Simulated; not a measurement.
# Ga: under pressure, part 4 of 4

The task, for Ga: put it under pressure.

DFT LDA, scalar-relativistic, plane waves, PAW. The steps go on from the part before.

## 7. Elastic constants at 10 GPa

Input file input.yaml:

```yaml
crystal:
  lattice:
    - [1.3048293342, -3.8012605241, -0.0228177121]
    - [1.3048293342, 3.8012605241, -0.0228177121]
    - [-0.1662581142, 0.0, 3.1219609645]
  atoms:
    - { symbol: Ga, position: [0.8667320992, 0.1332679008, 0.25] }
    - { symbol: Ga, position: [0.1332679008, 0.8667320992, 0.75] }
basis:
  ecutwfc: 420
kpoints:
  mp_grid: { grid: [16, 16, 12] }
hamiltonian:
  xc: lda
scf:
  occupations: { method: fermi_dirac, width: 0.15 }
output:
  forces: true
  stress: true
  eigenvalues: true
elastic:
  mode: relaxed_ion
  amplitude: 0.005
```

Command:

```bash
> dft run input.yaml --threads 1 --pin off --max-ram 3072MiB --backend cpu --events-out ev --progress --plain --runs-dir out
```

What it wrote:

```text
Warning: RAYON_NUM_THREADS=1 ignored (pool sized by the plan → 1); use --threads N
band count auto-derived: 18 (N_el = 26.0; filled up to band 13; 17 by the electrons, moments and atoms)
Engine: dft, aarch64-unknown-linux-gnu
Pseudopotentials: kind: paw
Pseudopotential: Ga, paw, valence charge 13, recommended cutoff 420 eV (normal), Ga.paw
Functional definition: SPW92
  exchange = slater_x
  correlation = pw_c
Crystal: 2 atoms, lattice volume = 30.941 Å³
Basis set: ecut = 420 eV, 617 PW (Γ)
Bands: 18, of which v1, the nominal top of the filled ones, is band 13 counted from 1 (12 counted from 0)
Symmetry: 4 space group operations
Space group: C2/c (ITA 15), of the structure as read, at distance tolerance 3.1e-5 Å
k-points: 826 of 3072
Non-local potential: Ga, projectors of the file, l = 0: 2, l = 1: 2, l = 2: 3, l = 3: 1
PAW form: soft (Blöchl's): semilocal exchange-correlation on the pseudo side does not see the compensation charge
PAW frozen core: Ga, regenerated for the run's functional, and the local potential with it (the file was generated under x = pbe(κ = 0.804, μ = 0.2195149727645171), c = pbe(β = 0.06672455060314922))
PAW one-centre angular grid: Ga, 590 points (default); XC on 64 Gauss nodes
Initial density: superposition of atomic densities (neutral atoms: chi_scale 0, normalization atom), corrected by the library's trained network
Initial wavefunctions: pseudopotential atomic-orbital guess
Functional: x = slater, c = lda
SCF iter   1: F=—  HF=-7413.837565 eV  |F-HF|=—  |Δ(HF+E_count)|=         —  Δρ=6.94e-3  dr2=5.24e-3  ethr=1.77e-3  ⟨swp⟩=4.9  Hψ=66973  notcnv=0
preconditioner: auto → Kerker (q_TF=auto, 2.650 Å⁻¹)  [metal: Δε(μ)=0.007 eV  Ē_g=19.241 eV  σ=0.150 eV  W_gap=0.01  n_scr=12 (ndim 8)  ℏωp=34.0 eV  f_vac=0.000  D(μ)=0.57/eV (n_scr^D=2)]
SCF iter   2: F=—  HF=-7413.835711 eV  |F-HF|=—  |Δ(HF+E_count)|=   1.85e-3  Δρ=3.50e-3  dr2=1.84e-3  ethr=2.02e-5  ⟨swp⟩=2.9  Hψ=31526  notcnv=0
SCF iter   3: F=—  HF=-7413.835326 eV  |F-HF|=—  |Δ(HF+E_count)|=   3.85e-4  Δρ=1.40e-3  dr2=3.00e-4  ethr=7.08e-6  ⟨swp⟩=2.0  Hψ=23446  notcnv=0
SCF iter   4: F=—  HF=-7413.835208 eV  |F-HF|=—  |Δ(HF+E_count)|=   1.18e-4  Δρ=3.38e-4  dr2=2.77e-5  ethr=1.15e-6  ⟨swp⟩=2.0  Hψ=23072  notcnv=0
SCF iter   5: F=—  HF=-7413.835200 eV  |F-HF|=—  |Δ(HF+E_count)|=   8.22e-6  Δρ=1.57e-4  dr2=2.92e-6  ethr=1.07e-7  ⟨swp⟩=2.0  Hψ=25587  notcnv=0
SCF iter   6: F=—  HF=-7413.835198 eV  |F-HF|=—  |Δ(HF+E_count)|=   2.10e-6  Δρ=4.54e-5  dr2=2.89e-7  ethr=1.12e-8  ⟨swp⟩=2.0  Hψ=23072  notcnv=0
SCF iter   7: F=—  HF=-7413.835198 eV  |F-HF|=—  |Δ(HF+E_count)|=   7.22e-9  Δρ=1.17e-5  dr2=2.48e-8  ethr=1.11e-9  ⟨swp⟩=2.7  Hψ=26450  notcnv=0
SCF iter   8: F=—  HF=-7413.835198 eV  |F-HF|=—  |Δ(HF+E_count)|=   1.52e-8  Δρ=7.41e-7  dr2=1.57e-10  ethr=9.53e-11  ⟨swp⟩=2.0  Hψ=24764  notcnv=0
SCF iter   9: F=—  HF=-7413.835198 eV  |F-HF|=—  |Δ(HF+E_count)|=  1.64e-11  Δρ=4.19e-7  dr2=3.56e-11  ethr=6.03e-13 (applied; sched 1.00e-12)  ⟨swp⟩=2.7  Hψ=25987  notcnv=0
SCF iter  10: F=—  HF=-7413.835198 eV  |F-HF|=—  |Δ(HF+E_count)|=  2.27e-11  Δρ=3.10e-8  dr2=4.03e-13  ethr=1.37e-13 (applied; sched 1.00e-12)  ⟨swp⟩=2.0  Hψ=25422  notcnv=0
SCF iter  11: F=-7413.835198 eV  HF=-7413.835198 eV  |F-HF|=9.09e-13  |Δ(HF+E_count)|=    0.00e0  Δρ=6.22e-9  dr2=1.26e-14  ethr=1.00e-12  ⟨swp⟩=4.3  Hψ=51981  notcnv=0
SCF 1 converged in 11 iterations: F = -7413.835198 eV  dr2 = 1.26e-14
relax step   1: F+E_penalty+E_count = -7413.83519785 eV  Δ(F+E_penalty+E_count) = +0.000e0 eV  max|allowed force component| = 3.862e-4 eV/Å  Δτ_max = 0.0000 Å  (11 SCF iters, accepted)
Initial density: handed on by an earlier stage of this run
Initial wavefunctions: pseudopotential atomic-orbital guess (no wavefunctions were taken with the density)
iter 1 solved again at ethr=2.76e-7 eV; its pass at ethr=3.10e-3 eV (dr2=7.18e-5 eV) is discarded
SCF iter   1: F=—  HF=-7413.835203 eV  |F-HF|=—  |Δ(HF+E_count)|=         —  Δρ=2.45e-4  dr2=1.14e-5  ethr=2.76e-7  ⟨swp⟩=2.4  Hψ=98695  notcnv=0
preconditioner: auto → Kerker (q_TF=auto, 2.650 Å⁻¹)  [metal: Δε(μ)=0.008 eV  Ē_g=19.260 eV  σ=0.150 eV  W_gap=0.01  n_scr=12 (ndim 8)  ℏωp=34.0 eV  f_vac=0.000  D(μ)=0.57/eV (n_scr^D=2)]
SCF iter   2: F=—  HF=-7413.835200 eV  |F-HF|=—  |Δ(HF+E_count)|=   2.90e-6  Δρ=1.24e-4  dr2=3.51e-6  ethr=4.40e-8  ⟨swp⟩=1.0  Hψ=15018  notcnv=0
SCF iter   3: F=—  HF=-7413.835198 eV  |F-HF|=—  |Δ(HF+E_count)|=   2.39e-6  Δρ=1.12e-5  dr2=4.95e-8  ethr=1.35e-8  ⟨swp⟩=2.0  Hψ=25454  notcnv=0
SCF iter   4: F=—  HF=-7413.835198 eV  |F-HF|=—  |Δ(HF+E_count)|=   1.88e-7  Δρ=4.84e-6  dr2=6.38e-9  ethr=1.90e-10  ⟨swp⟩=2.0  Hψ=25687  notcnv=0
SCF iter   5: F=—  HF=-7413.835198 eV  |F-HF|=—  |Δ(HF+E_count)|=   5.29e-9  Δρ=2.11e-6  dr2=2.07e-9  ethr=2.46e-11  ⟨swp⟩=2.0  Hψ=25250  notcnv=0
SCF iter   6: F=—  HF=-7413.835198 eV  |F-HF|=—  |Δ(HF+E_count)|=  6.67e-10  Δρ=5.98e-7  dr2=1.84e-10  ethr=7.94e-12  ⟨swp⟩=2.8  Hψ=25834  notcnv=0
SCF iter   7: F=—  HF=-7413.835198 eV  |F-HF|=—  |Δ(HF+E_count)|=  2.55e-11  Δρ=1.13e-7  dr2=4.70e-12  ethr=7.07e-13 (applied; sched 1.00e-12)  ⟨swp⟩=2.0  Hψ=17175  notcnv=0
SCF iter   8: F=-7413.835198 eV  HF=-7413.835198 eV  |F-HF|=9.09e-13  |Δ(HF+E_count)|=  2.73e-12  Δρ=1.66e-8  dr2=9.42e-14  ethr=1.00e-12  ⟨swp⟩=2.9  Hψ=61477  notcnv=0
SCF 2 converged in 8 iterations: F = -7413.835198 eV  dr2 = 9.42e-14
relax step   2: F+E_penalty+E_count = -7413.83519786 eV  Δ(F+E_penalty+E_count) = -9.155e-9 eV  max|allowed force component| = 1.079e-4 eV/Å  Δτ_max = 0.0000 Å  (8 SCF iters, accepted)
Initial wavefunctions: those handed on with the density
iter 1 solved again at ethr=1.00e-12 eV; its pass at ethr=3.10e-3 eV (dr2=3.81e-11 eV) is discarded
SCF iter   1: F=—  HF=-7413.835198 eV  |F-HF|=—  |Δ(HF+E_count)|=         —  Δρ=5.43e-7  dr2=1.03e-10  ethr=1.00e-12  ⟨swp⟩=2.0  Hψ=77350  notcnv=0
SCF iter   2: F=—  HF=-7413.835198 eV  |F-HF|=—  |Δ(HF+E_count)|=  1.73e-11  Δρ=3.17e-7  dr2=4.36e-11  ethr=3.96e-13 (applied; sched 1.00e-12)  ⟨swp⟩=1.0  Hψ=14813  notcnv=0
SCF iter   3: F=—  HF=-7413.835198 eV  |F-HF|=—  |Δ(HF+E_count)|=  1.46e-11  Δρ=5.52e-8  dr2=1.44e-12  ethr=1.68e-13 (applied; sched 1.00e-12)  ⟨swp⟩=2.1  Hψ=18299  notcnv=0
SCF iter   4: F=—  HF=-7413.835198 eV  |F-HF|=—  |Δ(HF+E_count)|=    0.00e0  Δρ=2.50e-8  dr2=9.64e-14  ethr=1.00e-12  ⟨swp⟩=3.0  Hψ=62734  notcnv=0
SCF iter   5: F=-7413.835198 eV  HF=-7413.835198 eV  |F-HF|=0.00e0  |Δ(HF+E_count)|=    0.00e0  Δρ=8.85e-9  dr2=1.57e-14  ethr=1.00e-12  ⟨swp⟩=4.3  Hψ=51632  notcnv=0
SCF 3 converged in 5 iterations: F = -7413.835198 eV  dr2 = 1.57e-14
relax step   3: F+E_penalty+E_count = -7413.83519786 eV  Δ(F+E_penalty+E_count) = -7.767e-10 eV  max|allowed force component| = 2.413e-8 eV/Å  Δτ_max = 0.0000 Å  (5 SCF iters, accepted)
[... from here on, the SCF cycles and remarks between the steps are left out ...]
relax step   1: F+E_penalty+E_count = -7413.81374244 eV  Δ(F+E_penalty+E_count) = +0.000e0 eV  max|allowed force component| = 4.113e-2 eV/Å  Δτ_max = 0.0000 Å  (11 SCF iters, accepted)
relax step   2: F+E_penalty+E_count = -7413.81385314 eV  Δ(F+E_penalty+E_count) = -1.107e-4 eV  max|allowed force component| = 7.495e-4 eV/Å  Δτ_max = 0.0027 Å  (9 SCF iters, accepted)
relax step   3: F+E_penalty+E_count = -7413.81385318 eV  Δ(F+E_penalty+E_count) = -3.668e-8 eV  max|allowed force component| = 1.490e-6 eV/Å  Δτ_max = 0.0000 Å  (6 SCF iters, accepted)
relax step   1: F+E_penalty+E_count = -7413.82501592 eV  Δ(F+E_penalty+E_count) = +0.000e0 eV  max|allowed force component| = 2.049e-2 eV/Å  Δτ_max = 0.0000 Å  (11 SCF iters, accepted)
relax step   2: F+E_penalty+E_count = -7413.82504365 eV  Δ(F+E_penalty+E_count) = -2.773e-5 eV  max|allowed force component| = 2.209e-4 eV/Å  Δτ_max = 0.0013 Å  (9 SCF iters, accepted)
relax step   3: F+E_penalty+E_count = -7413.82504365 eV  Δ(F+E_penalty+E_count) = -3.215e-9 eV  max|allowed force component| = 1.696e-7 eV/Å  Δτ_max = 0.0000 Å  (5 SCF iters, accepted)
relax step   1: F+E_penalty+E_count = -7413.84435255 eV  Δ(F+E_penalty+E_count) = +0.000e0 eV  max|allowed force component| = 2.039e-2 eV/Å  Δτ_max = 0.0000 Å  (11 SCF iters, accepted)
relax step   2: F+E_penalty+E_count = -7413.84438049 eV  Δ(F+E_penalty+E_count) = -2.794e-5 eV  max|allowed force component| = 3.919e-4 eV/Å  Δτ_max = 0.0013 Å  (9 SCF iters, accepted)
relax step   3: F+E_penalty+E_count = -7413.84438050 eV  Δ(F+E_penalty+E_count) = -1.034e-8 eV  max|allowed force component| = 4.308e-7 eV/Å  Δτ_max = 0.0000 Å  (6 SCF iters, accepted)
relax step   1: F+E_penalty+E_count = -7413.85253845 eV  Δ(F+E_penalty+E_count) = +0.000e0 eV  max|allowed force component| = 4.077e-2 eV/Å  Δτ_max = 0.0000 Å  (11 SCF iters, accepted)
relax step   2: F+E_penalty+E_count = -7413.85265127 eV  Δ(F+E_penalty+E_count) = -1.128e-4 eV  max|allowed force component| = 3.672e-4 eV/Å  Δτ_max = 0.0027 Å  (9 SCF iters, accepted)
relax step   3: F+E_penalty+E_count = -7413.85265128 eV  Δ(F+E_penalty+E_count) = -9.179e-9 eV  max|allowed force component| = 7.916e-7 eV/Å  Δτ_max = 0.0000 Å  (6 SCF iters, accepted)
iter 1 solved again at ethr=1.00e-12 eV; its pass at ethr=3.10e-3 eV (dr2=3.29e-14 eV) is discarded
SCF iter   1: F=—  HF=-7413.852651 eV  |F-HF|=—  |Δ(HF+E_count)|=         —  Δρ=8.68e-9  dr2=2.22e-14  ethr=1.00e-12  ⟨swp⟩=2.0  Hψ=70471  notcnv=0
preconditioner: auto → Kerker (q_TF=auto, 2.646 Å⁻¹)  [metal: Δε(μ)=0.013 eV  Ē_g=19.190 eV  σ=0.150 eV  W_gap=0.02  n_scr=12 (ndim 8)  ℏωp=33.9 eV  f_vac=0.000  D(μ)=0.58/eV (n_scr^D=2)]
SCF iter   2: F=-7413.852651 eV  HF=-7413.852651 eV  |F-HF|=0.00e0  |Δ(HF+E_count)|=  1.00e-11  Δρ=6.00e-9  dr2=1.12e-14  ethr=1.00e-12  ⟨swp⟩=4.0  Hψ=50039  notcnv=0
SCF 20 converged in 2 iterations: F = -7413.852651 eV  dr2 = 1.12e-14
Basis set: ecut = 420 eV, 613 PW (Γ)
iter 1 solved again at ethr=3.67e-4 eV; its pass at ethr=3.10e-3 eV (dr2=9.55e-2 eV) is discarded
SCF iter   1: F=—  HF=-7413.848370 eV  |F-HF|=—  |Δ(HF+E_count)|=         —  Δρ=3.40e-2  dr2=9.62e-2  ethr=3.67e-4  ⟨swp⟩=1.0  Hψ=86301  notcnv=0
preconditioner: auto → Kerker (q_TF=auto, 2.655 Å⁻¹)  [metal: Δε(μ)=0.005 eV  Ē_g=18.931 eV  σ=0.150 eV  W_gap=0.01  n_scr=12 (ndim 8)  ℏωp=34.2 eV  f_vac=0.000  D(μ)=0.57/eV (n_scr^D=2)]
SCF iter   2: F=—  HF=-7413.819126 eV  |F-HF|=—  |Δ(HF+E_count)|=   2.92e-2  Δρ=1.43e-2  dr2=1.57e-2  ethr=3.67e-4  ⟨swp⟩=2.0  Hψ=29570  notcnv=0
SCF iter   3: F=—  HF=-7413.814452 eV  |F-HF|=—  |Δ(HF+E_count)|=   4.67e-3  Δρ=5.26e-3  dr2=3.39e-3  ethr=6.02e-5  ⟨swp⟩=2.0  Hψ=24497  notcnv=0  defer=1
SCF iter   4: F=—  HF=-7413.813968 eV  |F-HF|=—  |Δ(HF+E_count)|=   4.84e-4  Δρ=1.12e-3  dr2=2.18e-4  ethr=1.30e-5  ⟨swp⟩=2.0  Hψ=24901  notcnv=0  defer=1
SCF iter   5: F=—  HF=-7413.814199 eV  |F-HF|=—  |Δ(HF+E_count)|=   2.31e-4  Δρ=1.65e-4  dr2=5.70e-6  ethr=8.38e-7  ⟨swp⟩=2.0  Hψ=25416  notcnv=0  defer=1
SCF iter   6: F=—  HF=-7413.814201 eV  |F-HF|=—  |Δ(HF+E_count)|=   1.41e-6  Δρ=4.06e-5  dr2=5.70e-7  ethr=2.19e-8  ⟨swp⟩=2.5  Hψ=25687  notcnv=0  defer=1
SCF iter   7: F=—  HF=-7413.814200 eV  |F-HF|=—  |Δ(HF+E_count)|=   9.30e-7  Δρ=9.71e-6  dr2=3.59e-8  ethr=2.19e-9  ⟨swp⟩=1.6  Hψ=15947  notcnv=0  defer=1
SCF iter   8: F=—  HF=-7413.814200 eV  |F-HF|=—  |Δ(HF+E_count)|=   5.01e-9  Δρ=1.76e-6  dr2=1.02e-9  ethr=1.38e-10  ⟨swp⟩=2.8  Hψ=26200  notcnv=0  defer=1
SCF iter   9: F=—  HF=-7413.814200 eV  |F-HF|=—  |Δ(HF+E_count)|=  2.64e-10  Δρ=2.74e-7  dr2=2.42e-11  ethr=3.91e-12  ⟨swp⟩=2.4  Hψ=20010  notcnv=0  defer=1
SCF iter  10: F=—  HF=-7413.814200 eV  |F-HF|=—  |Δ(HF+E_count)|=  4.55e-12  Δρ=3.99e-8  dr2=4.47e-13  ethr=9.32e-14 (applied; sched 1.00e-12)  ⟨swp⟩=2.9  Hψ=25749  notcnv=0  defer=27
SCF iter  11: F=-7413.814200 eV  HF=-7413.814200 eV  |F-HF|=0.00e0  |Δ(HF+E_count)|=  2.73e-12  Δρ=1.06e-8  dr2=3.32e-14  ethr=1.00e-12  ⟨swp⟩=4.0  Hψ=50644  notcnv=0
SCF 21 converged in 11 iterations: F = -7413.814200 eV  dr2 = 3.32e-14
relax step   1: F+E_penalty+E_count = -7413.81419957 eV  Δ(F+E_penalty+E_count) = +0.000e0 eV  max|allowed force component| = 2.530e-2 eV/Å  Δτ_max = 0.0000 Å  (11 SCF iters, accepted)
iter 1 solved again at ethr=2.15e-8 eV; its pass at ethr=3.10e-3 eV (dr2=5.58e-6 eV) is discarded
SCF iter   1: F=—  HF=-7413.814242 eV  |F-HF|=—  |Δ(HF+E_count)|=         —  Δρ=1.28e-4  dr2=5.64e-6  ethr=2.15e-8  ⟨swp⟩=1.9  Hψ=67937  notcnv=0  defer=34
preconditioner: auto → Kerker (q_TF=auto, 2.655 Å⁻¹)  [metal: Δε(μ)=0.008 eV  Ē_g=19.332 eV  σ=0.150 eV  W_gap=0.01  n_scr=12 (ndim 8)  ℏωp=34.2 eV  f_vac=0.000  D(μ)=0.57/eV (n_scr^D=2)]
SCF iter   2: F=—  HF=-7413.814242 eV  |F-HF|=—  |Δ(HF+E_count)|=   3.69e-8  Δρ=7.60e-5  dr2=2.46e-6  ethr=2.15e-8  ⟨swp⟩=1.0  Hψ=14809  notcnv=0  defer=34
SCF iter   3: F=—  HF=-7413.814240 eV  |F-HF|=—  |Δ(HF+E_count)|=   2.13e-6  Δρ=1.37e-5  dr2=5.70e-8  ethr=9.46e-9  ⟨swp⟩=2.6  Hψ=22729  notcnv=0  defer=34
SCF iter   4: F=—  HF=-7413.814240 eV  |F-HF|=—  |Δ(HF+E_count)|=   7.35e-9  Δρ=7.44e-6  dr2=9.04e-9  ethr=2.19e-10  ⟨swp⟩=2.0  Hψ=25566  notcnv=0  defer=34
SCF iter   5: F=—  HF=-7413.814240 eV  |F-HF|=—  |Δ(HF+E_count)|=   1.28e-8  Δρ=1.72e-6  dr2=8.25e-10  ethr=3.48e-11  ⟨swp⟩=2.0  Hψ=25544  notcnv=0  defer=34
SCF iter   6: F=—  HF=-7413.814240 eV  |F-HF|=—  |Δ(HF+E_count)|=  2.55e-11  Δρ=5.61e-7  dr2=8.49e-11  ethr=3.17e-12  ⟨swp⟩=2.9  Hψ=26211  notcnv=0  defer=34
Step cancelled. What follows is not a result of the run: it is the report of the last solve that finished, which converged after 11 SCF iterations.
Free energy (F): -7413.814200 eV
Harris-Foulkes:  -7413.814200 eV  (|F-HF|=0.00e0)
Internal energy: -7413.771277 eV  (E = F + TS)
E sigma→0 (E₀):  -7413.792738 eV
Entropy (-TS):   -0.042923 eV (-21.461 meV/atom)
Fermi energy:    12.451812 eV
--- Per-component energies (eV) ---
  E_band       = -12.676237
  E_kinetic    = 236.070103
  E_local      = -3319.051507  (includes V_loc(G=0)·N_el)
  E_nonlocal   = 848.681924
  E_hartree    = 1579.927626
  E_xc         = -141.398102
  E_vxc        = -121.775979  (∫ρ·V_xc dr)
  E_paw        = -3819.080632  (= ΣΔE_a)
  E_vpaw       = -816.455775  (= ΣTr[D̂ρ^β])
  E_aug_tail   = -0.000250  (compensation charges beyond the density's cutoff)
  E_ewald      = -2802.377398
  E_core_change = 3.456960  (= ΣΔE_core)
  E_smearing   = -0.042923  (= −TS)
  E_closure    = -0.000000  (closes the sum)
  Σ components = -7413.814200   (vs F -7413.814200, Δ=0.00e0)
--- Forces (eV/Å), atoms counted from 1 ---
  atom   1  Ga     0.00000000     0.02530488     0.00000000
  atom   2  Ga    -0.00000000    -0.02530488    -0.00000000
  max |Σ_I F_I| component: 0.00e0 eV/Å
End of that report.
Error: SIGTERM received: cancelled by the caller after 6 completed SCF iterations
```

Run time: 10 min. Hardware: 1 thread of Arm Neoverse V1, shared host.

Time ran out before the run ended; nothing from it is used below.

## 8. Pressure by pressure

– marks what wasn't computed in this session; modes, where two pressures or more have them, stand by rank, without the LO field. With fixed occupations a gap that closes under pressure can go unseen.

|  | 0 GPa | 3 GPa | 10 GPa |
| --- | --- | --- | --- |
| volume (Å³/atom) | 17.34 | 16.64 | 15.47 |
| gap on the mesh (eV) | 0.00 | 0.00 | 0.00 |
| mode 1 (cm⁻¹) | 47 | 52 | 62 |
| mode 2 (cm⁻¹) | 126 | 136 | 156 |
| mode 3 (cm⁻¹) | 196 | 212 | 242 |

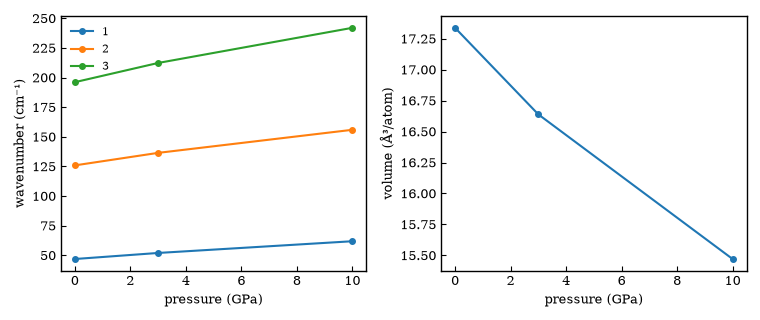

Optical modes at Γ by rank (imaginary ones below zero) and volume.

## 9. What came out

This closing draws on all 4 parts.

```
                    quantity                  value
 optical modes at Γ at 3 GPa         52 to 212 cm⁻¹
optical modes at Γ at 10 GPa         62 to 242 cm⁻¹
            volume at 10 GPa  0.892 of that at rest
```

What this shows: 2 runs did not end normally (timeout), so the aim is met only in part. At 10 GPa the volume is 10.8 % smaller. From 0 to 10 GPa the highest mode moves by +46 cm⁻¹ and the lowest goes from 47 to 62 cm⁻¹. Other phases may be more stable at such pressures. In a metal such response values depend on mesh and smearing, which were not converged here.
